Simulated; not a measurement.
Single-point calculation, with input and output: ZrS

ZrS (C2/m, 4 atoms in the cell), computed with DFT PBEsol, scalar-relativistic, plane waves, PAW, PAW set soft_1, no spin polarisation.

The structure derives from an entry of the Crystallography Open Database. Figures and captions count atoms from 1; the log counts them from 0 in places.

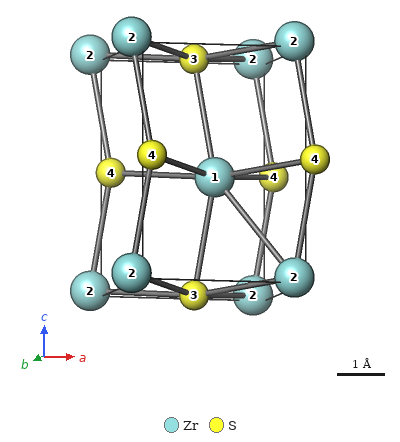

**Figure 1.** The input geometry (ball-and-stick view of the cell of the calculation, seen at an oblique angle; atoms are numbered from 1 in the order of the input). Near neighbours in the crystal (not all of them lie inside the picture): Zr has 6 S at 2.55 to 2.66 Å and 1 Zr at 3.06 Å; S has 6 Zr at 2.55 to 2.66 Å.

### Input file
```yaml
crystal:
  lattice:
    - [0.0, -2.5833766824, -2.5833766824]
    - [0.0, 2.5833766824, -2.5833766824]
    - [5.1667533648, 0.0, 0.0]
  atoms:
    - { symbol: Zr, position: [0.554831338, 0.445168662, 0.4732907708] }
    - { symbol: Zr, position: [-0.054831338, 1.054831338, 0.0267092292] }
    - { symbol: S, position: [0.4542258652, 0.5457741348, -0.0210946001] }
    - { symbol: S, position: [0.0457741348, -0.0457741348, 0.5210946001] }
basis:
  ecutwfc: 420
kpoints:
  mp_grid: { grid: [12, 12, 10] }
hamiltonian:
  xc: pbesol
  pseudopotentials: { kind: paw, paw: { folder: soft_1 } }
scf:
  occupations: { method: gaussian, width: 0.15 }
output:
  forces: true
  stress: true
  eigenvalues: true
  write_density: true
  write_potential: true
  elf: true
  volumetric_format: npy
```

Machine: 2 threads of Arm Neoverse N1, 98 GiB of memory available, shared host.

Launch command:
```bash
dft run input.yaml --threads 2 --pin off --max-ram 4096MiB --backend cpu --events-out ev --progress --plain --runs-dir out
```

### The program's output
```
Warning: [file] the record states the generating functional pbe (its physics header spells it `PBE`), which answers neither for hamiltonian.xc's functional nor for the pbesol family's — results may be inconsistent (PPs are generated against a specific XC)
Warning: [file] the record states the generating functional pbe (its physics header spells it `PBE`), which answers neither for hamiltonian.xc's functional nor for the pbesol family's — results may be inconsistent (PPs are generated against a specific XC)
Engine: dft, aarch64-unknown-linux-gnu
Pseudopotentials: kind: paw
Pseudopotential: Zr, paw, valence charge 12, recommended cutoff 420 eV (normal), [file]
Pseudopotential: S, paw, valence charge 6, recommended cutoff 420 eV (normal), [file]
Functional definition: PBEsol
  exchange = pbesol_x
  correlation = pbesol_c
Crystal: 4 atoms, lattice volume = 68.964 Å³
Basis set: ecut = 420 eV, 1337 PW (Γ), exchange–correlation on 50×50×72 points (8 copies of the dense FFT grid, shifted against one another)
Bands: 22, of which v1, the nominal top of the filled ones, is band 18 counted from 1 (17 counted from 0)
Symmetry: 4 space group operations
Space group: C2/m (ITA 12), of the structure as read, at distance tolerance 4.1e-5 Å
k-points: 398 of 1440
Non-local potential: Zr, projectors of the file, l = 0: 3, l = 1: 2, l = 2: 2, l = 3: 1
Non-local potential: S, projectors of the file, l = 0: 2, l = 1: 2, l = 2: 1
PAW form: soft (Blöchl's): semilocal exchange-correlation on the pseudo side does not see the compensation charge
PAW frozen core: Zr, regenerated for the run's functional, and the local potential with it (the file was generated under x = pbe(κ = 0.804, μ = 0.2195149727645171), c = pbe(β = 0.06672455060314922))
PAW frozen core: S, regenerated for the run's functional, and the local potential with it (the file was generated under x = pbe(κ = 0.804, μ = 0.2195149727645171), c = pbe(β = 0.06672455060314922))
PAW one-centre angular grid: Zr, 590 points (default); XC on 64 Gauss nodes
PAW one-centre angular grid: S, 110 points (default); XC on 64 Gauss nodes
Initial density: superposition of atomic densities (chi_scale 0.1, normalization cell, long waves kept (reshape's long-wave potential 0.01 eV rms))
Initial wavefunctions: pseudopotential atomic-orbital guess
Functional: x = pbesol(κ = 0.804, μ = 0.12345679012345678), c = pbesol(β = 0.046)
SCF iter   1: F=—  HF=-10034.055835 eV  |F-HF|=—  |Δ(HF+E_count)|=         —  Δρ=4.11e-2  dr2=2.52e0  ethr=3.10e-3  ⟨swp⟩=6.1  Hψ=43497  notcnv=0
preconditioner: auto → Kerker (q_TF=auto, 2.448 Å⁻¹)  [metal: Δε(μ)=0.008 eV  Ē_g=7.469 eV  σ=0.150 eV  W_gap=0.03  n_scr=20 (ndim 8)  ℏωp=20.0 eV  f_vac=0.000  D(μ)=2.03/eV (n_scr^D=14)]
SCF iter   2: F=—  HF=-10033.579523 eV  |F-HF|=—  |Δ(HF+E_count)|=   4.76e-1  Δρ=2.01e-2  dr2=6.99e-1  ethr=3.10e-3  ⟨swp⟩=3.2  Hψ=16070  notcnv=0
SCF iter   3: F=—  HF=-10033.400352 eV  |F-HF|=—  |Δ(HF+E_count)|=   1.79e-1  Δρ=4.28e-3  dr2=3.56e-2  ethr=1.94e-3  ⟨swp⟩=2.3  Hψ=13626  notcnv=0
SCF iter   4: F=—  HF=-10033.391895 eV  |F-HF|=—  |Δ(HF+E_count)|=   8.46e-3  Δρ=1.03e-3  dr2=1.25e-3  ethr=9.89e-5  ⟨swp⟩=2.0  Hψ=14413  notcnv=0
SCF iter   5: F=—  HF=-10033.391626 eV  |F-HF|=—  |Δ(HF+E_count)|=   2.69e-4  Δρ=1.91e-4  dr2=4.00e-5  ethr=3.46e-6  ⟨swp⟩=2.2  Hψ=12804  notcnv=0
SCF iter   6: F=—  HF=-10033.391622 eV  |F-HF|=—  |Δ(HF+E_count)|=   4.32e-6  Δρ=3.73e-5  dr2=1.33e-6  ethr=1.11e-7  ⟨swp⟩=2.1  Hψ=12890  notcnv=0
SCF iter   7: F=-10033.391622 eV  HF=-10033.391622 eV  |F-HF|=1.65e-8  |Δ(HF+E_count)|=   1.69e-7  Δρ=7.40e-6  dr2=4.61e-8  ethr=2.78e-10  ⟨swp⟩=13.2  Hψ=75554  notcnv=0
SCF 1 converged in 7 iterations: F = -10033.391622 eV  dr2 = 4.61e-8
  greatest PAW one-centre occupation: 0.995 electrons in one spin orbital (limit 2), on the Zr atom at site 1 (counted from 0), in its partial waves of l = 0
```

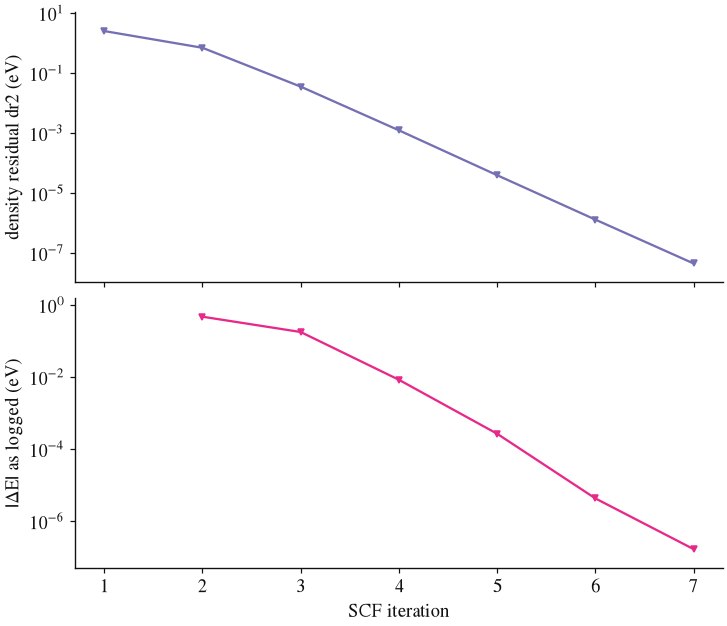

**Figure 2.** Convergence of the self-consistent field: density residual dr2 and size of the energy change against the SCF iteration. The residual falls at every step.

```
SCF converged after 7 iterations
Free energy (F): -10033.391622 eV
Harris-Foulkes:  -10033.391622 eV  (|F-HF|=1.65e-8)
Internal energy: -10033.368005 eV  (E = F + TS)
E sigma→0 (E₀):  -10033.379813 eV
Entropy (-TS):   -0.023617 eV (-5.904 meV/atom)
Fermi energy:    14.962209 eV
--- Per-component energies (eV) ---
  E_band       = -119.850795
  E_kinetic    = 856.170156
  E_local      = -1314.228230  (includes V_loc(G=0)·N_el)
  E_nonlocal   = 221.457636
  E_hartree    = 432.773598
  E_xc         = -489.327761
  E_vxc        = -538.004790  (∫ρ·V_xc dr)
  E_paw        = -7004.729819  (= ΣΔE_a)
  E_vpaw       = -210.794369  (= ΣTr[D̂ρ^β])
  E_aug_tail   = -0.000049  (compensation charges beyond the density's cutoff)
  E_ewald      = -2735.938878
  E_core_change = 0.455341  (= ΣΔE_core)
  E_smearing   = -0.023617  (= −TS)
  E_closure    = 0.000000  (closes the sum)
  Σ components = -10033.391622   (vs F -10033.391622, Δ=0.00e0)
--- Forces (eV/Å), atoms counted from 1 ---
  atom   1  Zr    -0.38615044     0.45220101     0.00000000
  atom   2  Zr     0.38615044    -0.45220101     0.00000000
  atom   3  S     -0.13356334    -0.04336648     0.00000000
  atom   4  S      0.13356334     0.04336648     0.00000000
  max |Σ_I F_I| component: 0.00e0 eV/Å
--- Stress (GPa, compression-positive) ---
       -1.364654       0.200597       0.000000
        0.200597       4.103851       0.000000
        0.000000       0.000000      -1.710138
  P = ⅓ Tr σ = 0.3430 GPa (3.430 kbar)
--- Band table (eV; the first three rows and the last of 398) ---
  k-point 0: bands = ["-34.5046", "-34.4284", "-12.8295", "-12.6588", "-12.6376", "-12.5586", "-12.5126", "-12.3124", "-0.7976", "0.3346", "8.6695", "10.5606", "10.6601", "11.4451", "11.4500", "11.8230", "11.8774", "13.6070", "14.1700", "14.5053", "14.6496", "15.4528"]
  k-point 1: bands = ["-34.5034", "-34.4296", "-12.8244", "-12.6569", "-12.6373", "-12.5604", "-12.5154", "-12.3190", "-0.7531", "0.3325", "8.6098", "10.5550", "10.6467", "11.2723", "11.4661", "11.7152", "11.8218", "13.5754", "14.1898", "14.6157", "14.7070", "15.6369"]
  k-point 2: bands = ["-34.5002", "-34.4328", "-12.8095", "-12.6518", "-12.6376", "-12.5655", "-12.5236", "-12.3360", "-0.6278", "0.3191", "8.4739", "10.4476", "10.6116", "10.8022", "11.4536", "11.6519", "11.7759", "13.4153", "14.2978", "14.8046", "14.9677", "15.5738"]
  k-point 397: bands = ["-34.4549", "-34.4337", "-12.8571", "-12.8338", "-12.7817", "-12.7142", "-12.5444", "-12.4035", "0.4620", "0.5007", "8.7648", "8.7783", "9.0096", "9.4411", "9.7680", "10.1564", "13.9748", "14.2488", "15.6982", "16.4967", "16.9785", "17.1047"]
```

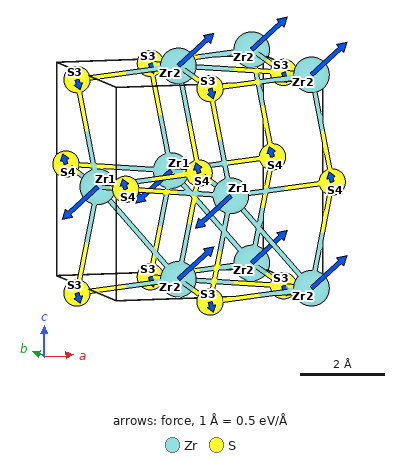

**Figure 3.** Forces on the atoms as blue arrows (ball-and-stick view of the cell 2 times as large as that of the calculation, set on its symmetry axes, seen slightly off an axis; atoms are numbered from 1 in the order of the input). The largest act on Zr1, Zr2 (0.59 eV/Å). The geometry is not a stationary point of this energy.

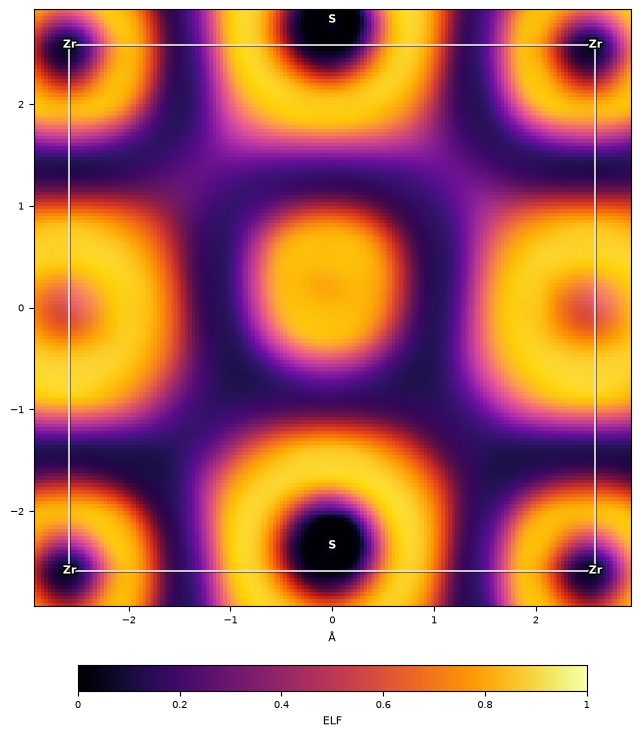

**Figure 4.** Electron localisation function on the (100) plane of the conventional cell. Atoms in the plane: Zr and S. Zr–S (2.60 Å): the ELF is about 0.25 at the midpoint (a polar contact without a shared pair, in a metal). The strong features right at Zr lie inside the PAW spheres (semicore, d or f shells) and say nothing about bonding. Core electrons are frozen (PAW), so the fields are smoothed inside the atomic spheres.

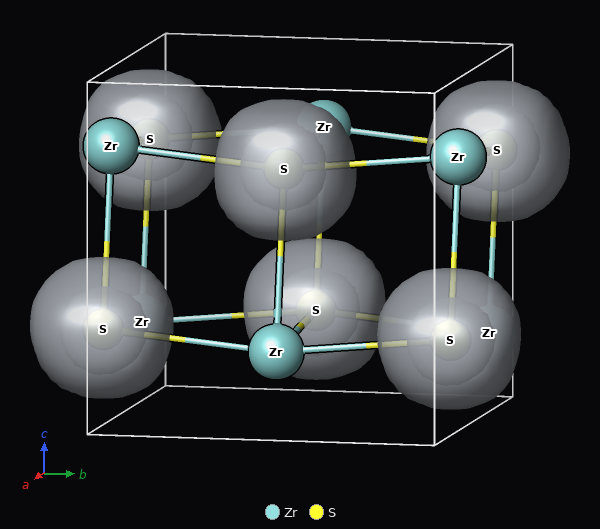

**Figure 5.** Isosurface of the electron localisation function at 0.75 (grey), seen slightly off an axis. Core shells and regions of very low density are left out. Sticks mark near contacts. The outline is the cell set on symmetry axes. Profiles from the grid: Zr–S (2.55 Å): the ELF is about 0.25 at the midpoint; no shared pair; the contact is polar. Zr–Zr (3.06 Å): the ELF is about 0.35 at the midpoint; no localised pair between them.

### Key numbers

```tsv
quantity	value
outcome	converged
space group (tolerance 0.01 Å)	C2/m (12)
electrons treated	36
free energy	−10033.3916 eV
Fermi energy	14.962 eV
gap on the k-point mesh	none (metallic)
pressure	0.34 GPa
largest force (length of the vector)	0.595 eV/Å
wall time	42 s (CPU time 84 s)
peak memory	0.65 GiB
```

The program warns: the PAW datasets were made with another functional.
